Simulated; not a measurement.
# Band structure of WS₂

WS₂ (space group P6̄m2, No. 187), a = 3.146 Å and c = 16.953 Å. The plot shows bands taken from an r²SCAN calculation by the program (a plane-wave cutoff of 500 eV and 12 × 12 × 2 k-points). Dots are the computed points. Zero is the top of the valence band.

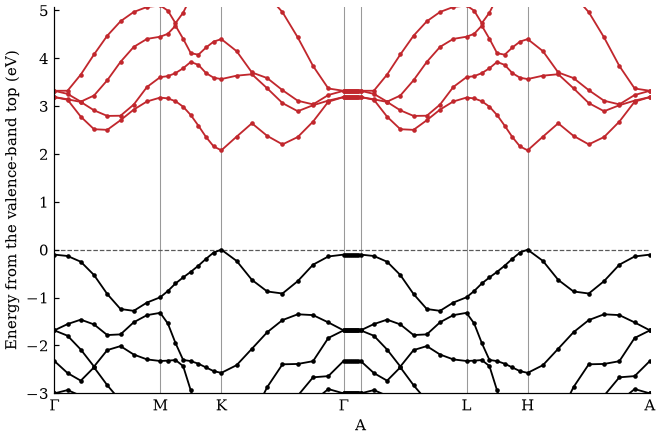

Both band edges lie at K and H on this path. The smallest gap on the path, 2.08 eV, is a vertical one to within 0.01 eV. Spin–orbit coupling is left out; with W in the crystal it would split and shift some of these bands, gaps included.

| point | highest filled (eV) | lowest empty (eV) | difference (eV) |
| --- | --- | --- | --- |
| Γ | −0.10 | 3.19 | 3.29 |
| M | −0.99 | 3.18 | 4.17 |
| K | 0.00 | 2.08 | 2.08 |
| A | −0.10 | 3.19 | 3.29 |
| L | −0.99 | 3.18 | 4.17 |
| H | 0.00 | 2.08 | 2.08 |

Wall times of the underlying runs (r2SCAN, WS2, 3 atoms, k-mesh 12×12×2, cutoff 500 eV), all on 2 threads of Intel Xeon Platinum 8259CL at 2.50GHz (Skylake/Cascade Lake), shared host:

| run | dense mesh | wall time |
| --- | --- | --- |
| SCF | – | 16 s |
| SCF, dense-mesh levels and bands, from a saved state | 18×18×4 | 43 s |
